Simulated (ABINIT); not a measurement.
## Quasiparticle gap of Mg2Si (Fm-3m) in ABINIT

Wanted: ground state, empty states, screening and self-energy for Mg2Si (Fm-3m).

Program: ABINIT 10.8.3. Level of theory: LDA and many-body steps on it, plane waves. Results are calculated unless marked as measured.

## Step 1: The starting structure

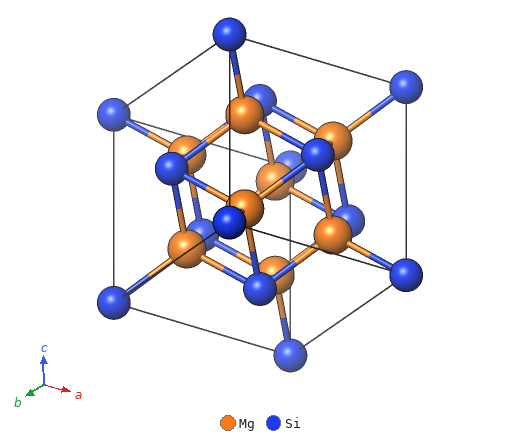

Start, viewed from a free direction; magnesium orange, silicon blue. This picture shows the conventional cell, with its axes. Some periodic images of atoms are drawn too.

The cell and positions come from the Crystallography Open Database and are kept as given unless a step says otherwise.

## Step 2: Ground state

This step: ABINIT 10.8.3; DFT, LDA, plane waves, norm-conserving pseudopotentials.

The ground-state density comes first.

Contents of run.abi:

```
acell 3*1.0 Angstrom
rprim 
  -0.000000000000 3.175000000000 3.175000000000
  3.175000000000 -0.000000000000 3.175000000000
  3.175000000000 3.175000000000 -0.000000000000
ntypat 2
znucl 12 14
natom 3
typat 1 1 2
xred 
  0.250000000000 0.250000000000 0.250000000000
  0.750000000000 0.750000000000 0.750000000000
  0.000000000000 0.000000000000 0.000000000000
pp_dirpath "pseudos"
pseudos "Mg.upf, Si.upf"
ecut 38
ngkpt 6 6 6
nshiftk 1
shiftk 0 0 0
kptopt 1
chksymbreak 0
nband 17
occopt 1
tolvrs 1e-10
nstep 60
prtwf 0
indata_prefix "in"
outdata_prefix "out"
tmpdata_prefix "tmp"
```

Command:

```
OMP_NUM_THREADS=1 mpirun -n 4 abinit run.abi > log
```

Numbers of over 12 decimals in the logs are rounded to 6 here.

The log of the run:

```text
.Version 10.8.3 of ABINIT. v10.8.2 released Aug 2026.

 Symmetries : space group Fm -3 m (#225); Bravais cF (face-center cubic)
================================================================================
 Values of the parameters that define the memory need of the present run
     intxc =       0    ionmov =       0      iscf =       7    lmnmax =       6
     lnmax =       6     mgfft =      48  mpssoang =       3    mqgrid =    3001
     natom =       3  nloc_mem =       1    nspden =       1   nspinor =       1
    nsppol =       1      nsym =      48    n1xccc =    2501    ntypat =       2
    occopt =       1   xclevel =       1
-    mband =          17        mffmem =           1         mkmem =           4
       mpw =        4852          nfft =      110592          nkpt =          16
================================================================================
  Rough estimation (10% accuracy) of disk space for files :
================================================================================

--------------------------------------------------------------------------------
------------- Echo of variables that govern the present computation ------------
--------------------------------------------------------------------------------
 -outvars: echo values of preprocessed input variables --------
            acell      1.8897261259E+00  1.8897261259E+00  1.8897261259E+00 Bohr

      chksymbreak           0
             ecut      3.80000000E+01 Hartree
-          fftalg         312

              ixc       -1012
              kpt      0.00000000E+00  0.00000000E+00  0.00000000E+00
                       1.66666667E-01  0.00000000E+00  0.00000000E+00
                       3.33333333E-01  0.00000000E+00  0.00000000E+00
                       5.00000000E-01  0.00000000E+00  0.00000000E+00
                       1.66666667E-01  1.66666667E-01  0.00000000E+00
                       3.33333333E-01  1.66666667E-01  0.00000000E+00
                       5.00000000E-01  1.66666667E-01  0.00000000E+00
                      -3.33333333E-01  1.66666667E-01  0.00000000E+00
                      -1.66666667E-01  1.66666667E-01  0.00000000E+00
   [... 5 further rows ...]
                      -3.33333333E-01  3.33333333E-01  1.66666667E-01
                      -3.33333333E-01  5.00000000E-01  1.66666667E-01
         kptrlatt        6    0    0      0    6    0      0    0    6
          kptrlen      5.09106738E+01
P           mkmem           4
            natom           3
            nband          17
            ngfft          48      48      48
             nkpt          16
            nstep          60
             nsym          48
           ntypat           2
              occ      2.000000  2.000000  2.000000  2.000000  2.000000  2.000000
                       2.000000  2.000000  2.000000  2.000000  2.000000  2.000000
                       0.000000  0.000000  0.000000  0.000000  0.000000
            prtwf           0
            rprim     -0.0000000000E+00  3.1750000000E+00  3.1750000000E+00
[...]
spgroup         225

           tolvrs      1.00000000E-10

             xred      2.5000000000E-01  2.5000000000E-01  2.5000000000E-01
[...]
znucl       12.00000   14.00000

================================================================================

 chkinp: Checking input parameters for consistency.

================================================================================
== DATASET  1 ==================================================================
-   mpi_nproc: 4, omp_nthreads: 1 (-1 if OMP is not activated)

--- !DatasetInfo
iteration_state: {dtset: 1, }
dimensions: {natom: 3, nkpt: 16, mband: 17, nsppol: 1, nspinor: 1, nspden: 1, mpw: 4852, }
cutoff_energies: {ecut:  38.0, pawecutdg:  -1.0, }
electrons: {nelect:   2.40000000E+01, charge:   0.00000000E+00, occopt:   1.00000000E+00, tsmear:   1.00000000E-02, }

 Real(R)+Recip(G) space primitive vectors, cartesian coordinates (Bohr,Bohr^-1):
 R(1)=  0.0000000  5.9998804  5.9998804  G(1)= -0.0833350  0.0833350  0.0833350
 R(2)=  5.9998804  0.0000000  5.9998804  G(2)=  0.0833350 -0.0833350  0.0833350
 R(3)=  5.9998804  5.9998804  0.0000000  G(3)=  0.0833350  0.0833350 -0.0833350
 Unit cell volume ucvol=  4.3197418E+02 bohr^3
 Angles (23,13,12)=  6.00000000E+01  6.00000000E+01  6.00000000E+01 degrees

 getcut: wavevector=  0.0000  0.0000  0.0000  ngfft=  48  48  48
         ecut(hartree)=     38.000   => boxcut(ratio)=   2.03858

--- Pseudopotential description ------------------------------------------------
- Mg Generated using ONCVPSP code by D. R. Hamann
- 12.00000  10.00000  180309                  znucl, zion, pspdat
12 -1012 1 -1 1510                            pspcod,pspxc,lmax,lloc,mmax
     nproj     2     2     0
  pspatm : epsatm=    9.23542517
         --- l  ekb(1:nproj) -->
[...]
pspatm: atomic psp has been read  and splines computed

- Si Generated using ONCVPSP code by D. R. Hamann
- 14.00000   4.00000  180309                  znucl, zion, pspdat
12 -1012 2 -1 1510                            pspcod,pspxc,lmax,lloc,mmax
     nproj     2     2     2
  pspatm : epsatm=    6.67003958
         --- l  ekb(1:nproj) -->
[...]
pspatm: atomic psp has been read  and splines computed

   6.03381358E+02                                ecore*ucvol(ha*bohr**3)
--------------------------------------------------------------------------------

_setup2: Arith. and geom. avg. npw (full set) are    4834.755    4834.745

================================================================================

--- !BeginCycle
iteration_state: {dtset: 1, }
solver: {iscf: 7, nstep: 60, nline: 4, wfoptalg: 0, }
tolerances: {tolvrs: 1.00E-10, }

     iter   Etot(hartree)      deltaE(h)  residm     vres2
 ETOT  1  -122.74967293536    -1.227E+02 2.287E-01 2.368E+02
 ETOT  2  -122.83832511976    -8.865E-02 7.790E-03 2.607E+00
 ETOT  3  -122.83866906125    -3.439E-04 1.057E-03 7.985E-02
 ETOT  4  -122.83867795512    -8.894E-06 1.941E-04 1.214E-02
 ETOT  5  -122.83867930859    -1.353E-06 1.080E-04 8.765E-04
 ETOT  6  -122.83867938407    -7.548E-08 4.510E-05 1.527E-05
 ETOT  7  -122.83867938695    -2.882E-09 3.444E-05 2.852E-07
 ETOT  8  -122.83867938704    -8.606E-11 3.728E-05 1.236E-09
 ETOT  9  -122.83867938704    -7.532E-13 2.664E-05 1.435E-11

 At SCF step    9       vres2   =  1.44E-11 < tolvrs=  1.00E-10 =>converged.

 Cartesian components of stress tensor (hartree/bohr^3)
  sigma(1 1)=  9.82058093E-05  sigma(3 2)=  0.00000000E+00
  sigma(2 2)=  9.82058093E-05  sigma(3 1)=  0.00000000E+00
  sigma(3 3)=  9.82058093E-05  sigma(2 1)=  0.00000000E+00

--- !ResultsGS
iteration_state: {dtset: 1, }
comment   : Summary of ground state results
lattice_vectors:
- [ -0.0000000,   5.9998804,   5.9998804, ]
- [  5.9998804,  -0.0000000,   5.9998804, ]
- [  5.9998804,   5.9998804,  -0.0000000, ]
lattice_lengths: [   8.48511,    8.48511,    8.48511, ]
lattice_angles: [ 60.000,  60.000,  60.000, ] # degrees, (23, 13, 12)
lattice_volume:   4.3197418E+02
convergence: {deltae: -7.532E-13, res2:  1.435E-11, residm:  2.664E-05, diffor: null, }
etotal    :  -1.22838679E+02
entropy   :   0.00000000E+00
fermie    :   1.51242245E-01
cartesian_stress_tensor: # hartree/bohr^3
- [  9.82058093E-05,   0.00000000E+00,   0.00000000E+00, ]
- [  0.00000000E+00,   9.82058093E-05,   0.00000000E+00, ]
- [  0.00000000E+00,   0.00000000E+00,   9.82058093E-05, ]
pressure_GPa:  -2.8893E+00
xred      :
- [  2.5000E-01,   2.5000E-01,   2.5000E-01, Mg]
- [  7.5000E-01,   7.5000E-01,   7.5000E-01, Mg]
- [  0.0000E+00,   0.0000E+00,   0.0000E+00, Si]
cartesian_forces: # hartree/bohr
- [ -0.00000000E+00,  -0.00000000E+00,  -0.00000000E+00, ]
- [ -0.00000000E+00,  -0.00000000E+00,  -0.00000000E+00, ]
- [ -0.00000000E+00,  -0.00000000E+00,  -0.00000000E+00, ]
force_length_stats: {min:   0.00000000E+00, max:   0.00000000E+00, mean:   0.00000000E+00, }

 Integrated electronic density in atomic spheres:
 ------------------------------------------------
 Atom  Sphere_radius  Integrated_density
[...]
2        2.00000          8.30976711
    3        2.00000          1.75481209
================================================================================

 ----iterations are completed or convergence reached----

 Mean square residual over all n,k,spin=   13.321E-08; max=  26.641E-06
 reduced coordinates (array xred) for    3 atoms
       0.250000000000      0.250000000000      0.250000000000
       0.750000000000      0.750000000000      0.750000000000
       0.000000000000      0.000000000000      0.000000000000
 rms dE/dt=  0.0000E+00; max dE/dt=  0.0000E+00; dE/dt below (all hartree)
    1       0.000000000000      0.000000000000      0.000000000000
    2       0.000000000000      0.000000000000      0.000000000000
    3       0.000000000000      0.000000000000      0.000000000000

 cartesian coordinates (angstrom) at end:
    1      1.587500     1.587500     1.587500
    2      4.762500     4.762500     4.762500
    3      0.000000     0.000000     0.000000

 cartesian forces (hartree/bohr) at end:
    1     -0.000000    -0.000000    -0.000000
    2     -0.000000    -0.000000    -0.000000
    3     -0.000000    -0.000000    -0.000000
 frms,max,avg= 0.0000000E+00 0.0000000E+00   0.000E+00  0.000E+00  0.000E+00 h/b

 cartesian forces (eV/Angstrom) at end:
    1     -0.000000    -0.000000    -0.000000
    2     -0.000000    -0.000000    -0.000000
    3     -0.000000    -0.000000    -0.000000
 frms,max,avg= 0.0000000E+00 0.0000000E+00   0.000E+00  0.000E+00  0.000E+00 e/A
 length scales=  1.889726125908  1.889726125908  1.889726125908 bohr
              =  1.000000000000  1.000000000000  1.000000000000 angstroms
 prteigrs : about to open file out_EIG
 Fermi (or HOMO) energy (hartree) =   0.15124   Average Vxc (hartree)=  -0.33530
 Eigenvalues (hartree) for nkpt=  16  k points:
 kpt#   1, nband= 17, wtk=  0.00463, kpt=  0.0000  0.0000  0.0000 (reduced coord)
  -2.61725   -2.61713   -1.42045   -1.42045   -1.42045   -1.41991   -1.41991   -1.41991
  -0.18449    0.15124    0.15124    0.15124    0.21421    0.24327    0.24327    0.24327
   0.35997
 prteigrs : prtvol=0 or 1, do not print more k-points.

--- !EnergyTerms
iteration_state     : {dtset: 1, }
comment             : Components of total free energy in Hartree
kinetic             :  6.91342167961719E+01
hartree             :  4.60548493952143E+01
xc                  : -1.69258740825852E+01
Ewald energy        : -5.56922155105873E+01
psp_core            :  1.39679959885084E+00
local_psp           : -1.31123696833567E+02
non_local_psp       : -3.56827587505350E+01
total_energy        : -1.22838679387037E+02
total_energy_eV     : -3.34261075074689E+03
band_energy         : -2.73982894186019E+01

 Cartesian components of stress tensor (hartree/bohr^3)
  sigma(1 1)=  9.82058093E-05  sigma(3 2)=  0.00000000E+00
  sigma(2 2)=  9.82058093E-05  sigma(3 1)=  0.00000000E+00
  sigma(3 3)=  9.82058093E-05  sigma(2 1)=  0.00000000E+00

-Cartesian components of stress tensor (GPa)         [Pressure= -2.8893E+00 GPa]
- sigma(1 1)=  2.88931466E+00  sigma(3 2)=  0.00000000E+00
- sigma(2 2)=  2.88931466E+00  sigma(3 1)=  0.00000000E+00
- sigma(3 3)=  2.88931466E+00  sigma(2 1)=  0.00000000E+00

== END DATASET(S) ==============================================================
================================================================================

 -outvars: echo values of variables after computation  --------
           etotal     -1.2283867939E+02
            nband          17
             nkpt          16
          spgroup         225
 [... the other variables as echoed above ...]

 Calculation completed.
```

Run time: 11 s. Hardware: 4 MPI ranks of Arm Neoverse V1, shared host; peak memory 0.34 GiB.

This step gave:

| Quantity | Value |
| --- | --- |
| total energy | -3342.6108 eV |
| gap | 0.1581 eV |
| k of the valence top | 0, 0, 0 |
| k of the conduction bottom | 0.5, 0.5, 0 |
| least direct gap | 1.714 eV |
| pressure | -2.889 GPa |

The gap is indirect, with the least direct gap 1.56 eV higher.

The cutoff was set for levels, not for stress, so the pressure can be off by some GPa.

[end of part 1 of 3]

[Paths, hosts, dates, memory and timing lines, banners, echoed tables and standing remarks are left out of the program output.]

[Logs are printed without paths, hosts, clocks, repeated set-up lines and the standing remarks that a program may print on its own settings, such as how far it seeks lower states.]

[Runs of the session that timed out or met a known fault of the program may be left out.]

[Hosts, paths, dates, database ids (printed as entryN), source tags and the programs' standing remarks are cut or masked in the printed files.]

[G0W0 gaps are taken among the corrected bands and points alone; a level outside them can change the order at an edge.]

[Where the unnamed code stands beside ABINIT at settings called matched, ABINIT's density can come from a denser mesh and the files from another edition; pairs whose starting gaps differed by over 0.03 eV were left out, so agreement reads better than it is.]
